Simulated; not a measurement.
**AlGaN2: single-point calculation**

- system: AlGaN2 (P-4m2, 4 atoms in the cell)
- method: DFT PBEsol, scalar-relativistic, plane waves, PAW, PAW set soft_1, no spin polarisation

The structure derives from a Materials Project entry.

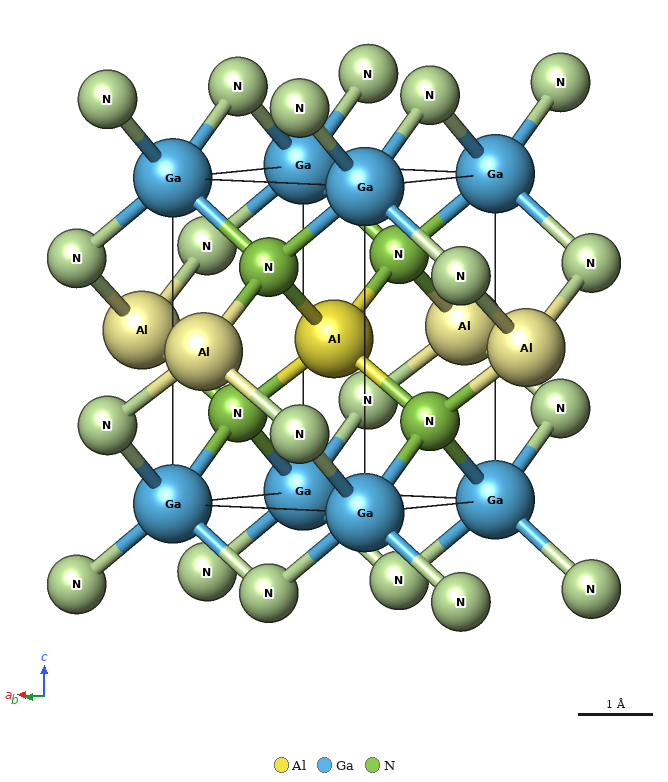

Fig. 1: The structure as given in the input (ball-and-stick view of the cell of the calculation, seen at an oblique angle; neighbours outside the cell are drawn fainter). Near neighbours in the crystal (not all of them lie inside the picture): Al has 4 N at 1.90 Å; Ga has 4 N at 1.95 Å; N has 2 Al at 1.90 Å and 2 Ga at 1.95 Å.

### The input
```yaml
crystal:
  lattice:
    - [3.1426653957, 0.0, 0.0]
    - [0.0, 3.1426653957, 0.0]
    - [0.0, 0.0, 4.4228354446]
  atoms:
    - { symbol: Al, position: [0.5, 0.5, 0.5] }
    - { symbol: Ga, position: [0.0, 0.0, 0.0] }
    - { symbol: "N", position: [0.5, 0.0, 0.7396108492] }
    - { symbol: "N", position: [0.0, 0.5, 0.2603891508] }
basis:
  ecutwfc: 520.0
kpoints:
  mp_grid: { grid: [8, 8, 6] }
hamiltonian:
  xc: pbesol
  pseudopotentials: { kind: paw, paw: { folder: soft_1 } }
scf:
  occupations: { method: gaussian, width: 0.05 }
output:
  forces: true
  stress: true
  eigenvalues: true
  write_density: true
  write_potential: true
  elf: true
  volumetric_format: npy
```

Command:
```bash
dft run input.yaml --threads 1 --pin off --max-ram 2048MiB --backend cpu --events-out ev --progress --plain --runs-dir out
```

### The program's output
```
Warning: [file] the record states the generating functional pbe (its physics header spells it `PBE`), which answers neither for hamiltonian.xc's functional nor for the pbesol family's — results may be inconsistent (PPs are generated against a specific XC)
Warning: [file] the record states the generating functional pbe (its physics header spells it `PBE`), which answers neither for hamiltonian.xc's functional nor for the pbesol family's — results may be inconsistent (PPs are generated against a specific XC)
Warning: [file] the record states the generating functional pbe (its physics header spells it `PBE`), which answers neither for hamiltonian.xc's functional nor for the pbesol family's — results may be inconsistent (PPs are generated against a specific XC)
Engine: dft, aarch64-unknown-linux-gnu
Pseudopotentials: kind: paw
Pseudopotential: Al, paw, valence charge 3, recommended cutoff 420 eV (normal), [file]
Pseudopotential: Ga, paw, valence charge 13, recommended cutoff 420 eV (normal), [file]
Pseudopotential: N, paw, valence charge 5, recommended cutoff 420 eV (normal), [file]
Functional definition: PBEsol
  exchange = pbesol_x
  correlation = pbesol_c
Crystal: 4 atoms, lattice volume = 43.681 Å³
Basis set: ecut = 520 eV, 1181 PW (Γ), exchange–correlation on 48×48×72 points (8 copies of the dense FFT grid, shifted against one another)
Bands: 17, of which v1, the nominal top of the filled ones, is band 13 counted from 1 (12 counted from 0)
Symmetry: 8 space group operations
Space group: P-4m2 (ITA 115), of the structure as read, at distance tolerance 3.5e-5 Å
k-points: 60 of 384 (time reversal used)
Non-local potential: Al, projectors of the file, l = 0: 2, l = 1: 2, l = 2: 1
Non-local potential: Ga, projectors of the file, l = 0: 2, l = 1: 2, l = 2: 3, l = 3: 1
Non-local potential: N, projectors of the file, l = 0: 2, l = 1: 2, l = 2: 1
PAW form: soft (Blöchl's): semilocal exchange-correlation on the pseudo side does not see the compensation charge
PAW frozen core: Al, regenerated for the run's functional, and the local potential with it (the file was generated under x = pbe(κ = 0.804, μ = 0.2195149727645171), c = pbe(β = 0.06672455060314922))
PAW frozen core: Ga, regenerated for the run's functional, and the local potential with it (the file was generated under x = pbe(κ = 0.804, μ = 0.2195149727645171), c = pbe(β = 0.06672455060314922))
PAW frozen core: N, regenerated for the run's functional, and the local potential with it (the file was generated under x = pbe(κ = 0.804, μ = 0.2195149727645171), c = pbe(β = 0.06672455060314922))
PAW one-centre angular grid: Al, 110 points (default); XC on 64 Gauss nodes
PAW one-centre angular grid: Ga, 590 points (default); XC on 64 Gauss nodes
PAW one-centre angular grid: N, 110 points (default); XC on 64 Gauss nodes
Initial density: superposition of atomic densities (chi_scale 0.1, normalization cell, long waves kept (reshape's long-wave potential 0.05 eV rms))
Initial wavefunctions: pseudopotential atomic-orbital guess
Functional: x = pbesol(κ = 0.804, μ = 0.12345679012345678), c = pbesol(β = 0.046)
SCF iter   1: F=—  HF=-5030.589462 eV  |F-HF|=—  |Δ(HF+E_count)|=         —  Δρ=1.19e-1  dr2=5.97e0  ethr=3.10e-3  ⟨swp⟩=5.3  Hψ=4861  notcnv=0
preconditioner: auto → none  [insulator: Δε(μ)=3.775 eV  Ē_g=16.412 eV  σ=0.050 eV  W_gap=1.00  n_scr=14 (ndim 8)  ℏωp=28.6 eV  f_vac=0.000  D(μ)=0.00/eV (n_scr^D=0)  ε∞_Penn≈4.0]
SCF iter   2: F=—  HF=-5028.869626 eV  |F-HF|=—  |Δ(HF+E_count)|=    1.72e0  Δρ=3.67e-2  dr2=3.48e-1  ethr=3.10e-3  ⟨swp⟩=2.6  Hψ=2587  notcnv=0
SCF iter   3: F=—  HF=-5028.767453 eV  |F-HF|=—  |Δ(HF+E_count)|=   1.02e-1  Δρ=1.38e-2  dr2=3.79e-2  ethr=1.34e-3  ⟨swp⟩=2.9  Hψ=1947  notcnv=0
SCF iter   4: F=—  HF=-5028.760112 eV  |F-HF|=—  |Δ(HF+E_count)|=   7.34e-3  Δρ=2.88e-3  dr2=3.18e-3  ethr=1.46e-4  ⟨swp⟩=2.0  Hψ=2051  notcnv=0
SCF iter   5: F=—  HF=-5028.757533 eV  |F-HF|=—  |Δ(HF+E_count)|=   2.58e-3  Δρ=3.82e-4  dr2=2.79e-5  ethr=1.22e-5  ⟨swp⟩=2.0  Hψ=2025  notcnv=0
SCF iter   6: F=—  HF=-5028.757563 eV  |F-HF|=—  |Δ(HF+E_count)|=   2.96e-5  Δρ=1.33e-4  dr2=4.18e-6  ethr=1.07e-7  ⟨swp⟩=2.3  Hψ=1733  notcnv=0
SCF iter   7: F=-5028.757564 eV  HF=-5028.757564 eV  |F-HF|=9.33e-10  |Δ(HF+E_count)|=   8.94e-7  Δρ=1.13e-5  dr2=2.87e-8  ethr=3.85e-10  ⟨swp⟩=5.8  Hψ=6538  notcnv=0
SCF 1 converged in 7 iterations: F = -5028.757564 eV  dr2 = 2.87e-8
  greatest PAW one-centre occupation: 0.995 electrons in one spin orbital (limit 2), on the Ga atom at site 1 (counted from 0), in its partial waves of l = 2
```

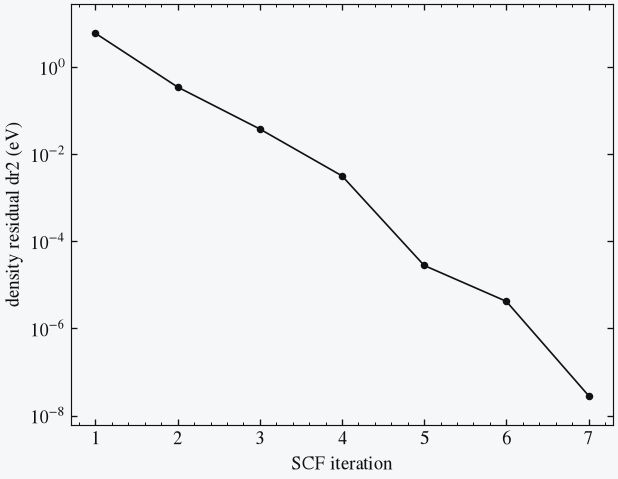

Fig. 2: Convergence of the self-consistent field: density residual dr2 against the SCF iteration. The residual falls at every step.

```
SCF converged after 7 iterations
Free energy (F): -5028.757564 eV
Harris-Foulkes:  -5028.757564 eV  (|F-HF|=9.33e-10)
Internal energy: -5028.757564 eV  (E = F + TS)
E sigma→0 (E₀):  -5028.757564 eV
Fermi energy:    9.664293 eV
--- Per-component energies (eV) ---
  E_band       = -1.922995
  E_kinetic    = 396.035409
  E_local      = -1920.104353  (includes V_loc(G=0)·N_el)
  E_nonlocal   = -8.434217
  E_hartree    = 1114.118031
  E_xc         = -219.187453
  E_vxc        = -237.009911  (∫ρ·V_xc dr)
  E_paw        = -2660.838755  (= ΣΔE_a)
  E_vpaw       = -460.647640  (= ΣTr[D̂ρ^β])
  E_aug_tail   = -0.000050  (compensation charges beyond the density's cutoff)
  E_ewald      = -1731.284493
  E_core_change = 0.938316  (= ΣΔE_core)
  E_smearing   = -0.000000  (= −TS)
  E_closure    = -0.000000  (closes the sum)
  Σ components = -5028.757564   (vs F -5028.757564, Δ=0.00e0)
--- Forces (eV/Å), atoms counted from 1 ---
  atom   1  Al    -0.00000000     0.00000000     0.00000000
  atom   2  Ga     0.00000000    -0.00000000    -0.00000000
  atom   3  N      0.00000000    -0.00000000     0.00090760
  atom   4  N      0.00000000     0.00000000    -0.00090760
  max |Σ_I F_I| component: 1.05e-16 eV/Å
--- Stress (GPa, compression-positive) ---
       -0.015031       0.000000       0.000000
        0.000000      -0.015031       0.000000
        0.000000       0.000000       0.013415
  P = ⅓ Tr σ = -0.0055 GPa (-0.055 kbar)
--- Band table (eV; the first three rows and the last of 60) ---
  k-point 0: bands = ["-7.2022", "-5.7879", "-4.7337", "-4.7337", "-4.6885", "-4.5289", "-3.3743", "2.7172", "5.9334", "5.9334", "8.0560", "8.2743", "8.2743", "11.0536", "11.7222", "15.7724", "19.4610"]
  k-point 1: bands = ["-7.0830", "-5.8193", "-4.7356", "-4.7356", "-4.6848", "-4.5288", "-3.6297", "3.0510", "6.0558", "6.0558", "7.4684", "8.0930", "8.0930", "11.5998", "12.1671", "15.9209", "18.9578"]
  k-point 2: bands = ["-6.7634", "-5.9443", "-4.7392", "-4.7392", "-4.6704", "-4.5287", "-4.1289", "3.8257", "6.3910", "6.3910", "6.4112", "7.6439", "7.6439", "12.6580", "13.1153", "16.2344", "17.8254"]
  k-point 59: bands = ["-5.7853", "-5.7853", "-4.7327", "-4.5722", "-4.5519", "-3.1147", "-3.1147", "3.0343", "3.9058", "4.2799", "4.9990", "5.0223", "5.0223", "14.3692", "14.3692", "17.1158", "19.0443"]
```

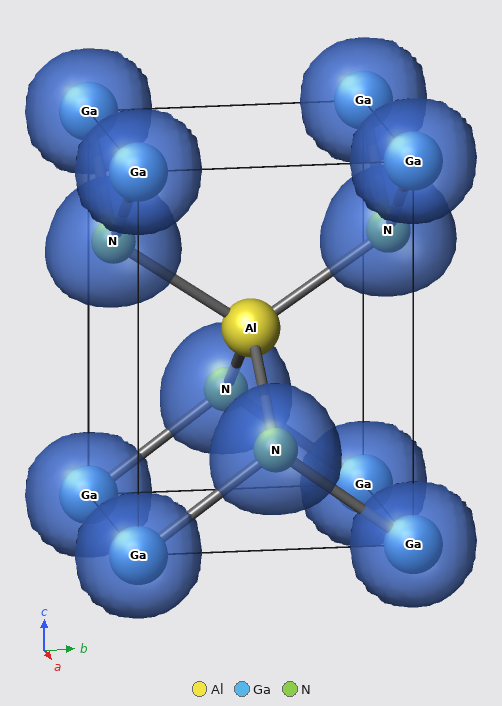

Fig. 3: Isosurface of the valence electron density at 1 e/Å³ (blue), seen slightly off an axis. Sticks mark near contacts. The outline is the cell set on symmetry axes. At this value the density breaks into separate islands; it holds about 60 % of the electrons treated as valence (semicore included). It is pinched off along the Al–N (1.90 Å) and Ga–N (1.95 Å) contacts. On the grid the lowest density along these lines, outside the cores, is 0.57 e/Å³ (Al–N, 1.90 Å) and 0.71 e/Å³ (Ga–N, 1.95 Å). Core electrons are frozen (PAW), so the fields are smoothed inside the atomic spheres.

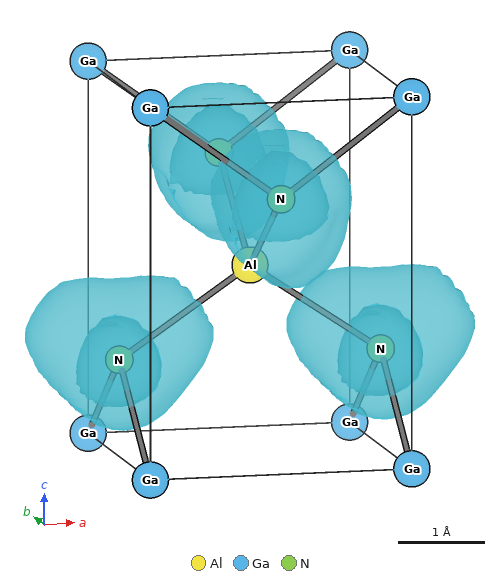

Fig. 4: Isosurface of the electron localisation function at 0.75 (cyan), seen slightly off an axis. Core shells and regions of very low density are left out. Sticks mark near contacts. The outline is the cell set on symmetry axes. Values along the shortest contacts: Al–N (1.90 Å): the ELF peaks at about 0.90 between the atoms (a shared but strongly polarised pair). Ga–N (1.95 Å): the ELF is about 0.45 at the midpoint.

### Results in brief

```csv
quantity,value
outcome,converged
space group (tolerance 0.01 Å),P-4m2 (115)
electrons treated,26
free energy,−5028.7576 eV
Fermi energy,9.664 eV
gap on the k-point mesh,2.78 eV
pressure,−0.01 GPa
largest force (length of the vector),0.001 eV/Å
hardware,"1 thread of Arm Neoverse V2, 24 GiB of memory available, shared host"
wall time,6.8 s
peak memory,0.35 GiB
```

The program warns: the PAW datasets were made with another functional.
